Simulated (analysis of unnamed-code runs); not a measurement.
# Configuration coordinates: V_F in KAuF₄

An F vacancy (V_F) in KAuF₄ (I4/mcm), neutral, in a supercell of 48 atoms. The excited state was held by fixing the occupations (ΔSCF, PBEsol). Points are runs on the straight line between the two relaxed structures, lines harmonic fits.

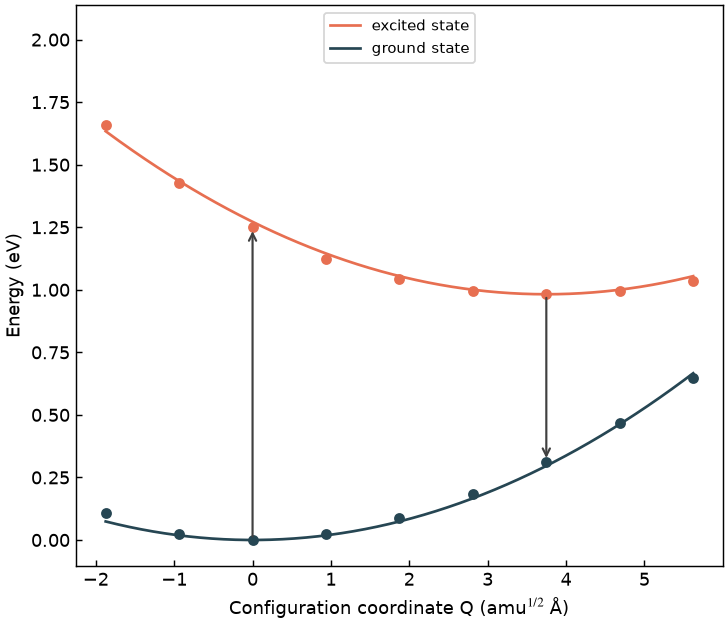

The two minima lie 3.75 amu¹ᐟ² Å apart, and the upper one is 0.98 eV higher. Absorption, straight up from the ground state's minimum, takes 1.25 eV and emission gives back 0.67 eV, so the Stokes shift is 0.58 eV. The zero-phonon line between the minima is at 0.98 eV. The curvatures amount to vibrations of 13 meV below and 13 meV above; with the relaxation energies of 0.31 and 0.27 eV this gives Huang–Rhys factors of 23.6 and 20.3. The host's structure is taken as given; whether KAuF₄ has it at room conditions isn't tested. One effective coordinate stands for all vibrations here.

Values given without a source come from calculations.

Wall times in the study that this comes from, which may hold more runs than are used here, all on 4 threads of AMD EPYC 9R45 (Zen 5), shared host:

| run | level | formula | atoms | k-mesh | cutoff | runs | wall time |
| --- | --- | --- | --- | --- | --- | --- | --- |
| cell relaxation | PBEsol | KAuF4 | 12 | 7×7×7 | 420 eV | 1 | 10 s |
| DFPT phonons | PBEsol | KAuF4 | 12 | 6×6×6 | 420 eV | 1 | 3.2 min |
| SCF | PBEsol | KAuF4 | 12 | 7×7×7 | 420 eV | 1 | 1.6 s |
| SCF | PBEsol | KAuF4 | 48 | 1×1×1 | 420 eV | 2 | 1.1 to 2.3 s each |
| relaxation of atoms | PBEsol | KAuF4 | 48 | 1×1×1 | 420 eV | 3 | 1.9 to 7.5 s each |
| relaxation of atoms | PBEsol, spin-polarised | K8Au8F31 | 47 | 1×1×1 | 420 eV | 1 | 27 s |
| write-host-input (post-processing) | PBEsol | KAuF4 | 12 | – | – | 2 | 0.27 to 0.41 s each |
| SCF and fields at the nuclei, from a saved state | PBEsol, spin-polarised | K8Au8F31 | 47 | 1×1×1 | 420 eV | 1 | 5.5 s |
| SCF and bands | PBEsol | KAuF4 | 12 | 7×7×7 | 420 eV | 1 | 6.1 s |
| place-levels (post-processing) | PBEsol | K8Au8F31 | 47 | – | – | 1 | 0.07 s |
| SCF, from a saved state | PBEsol, spin-polarised | K8Au8F31 | 47 | 1×1×1 | 420 eV | 20 | 1.2 to 8.3 s each |
| relaxation of atoms, from a saved state | PBEsol, spin-polarised | K8Au8F31 | 47 | 1×1×1 | 420 eV | 1 | 31 s |

Each time is that of one step. Some steps read the files of earlier runs, which need not all be listed here.
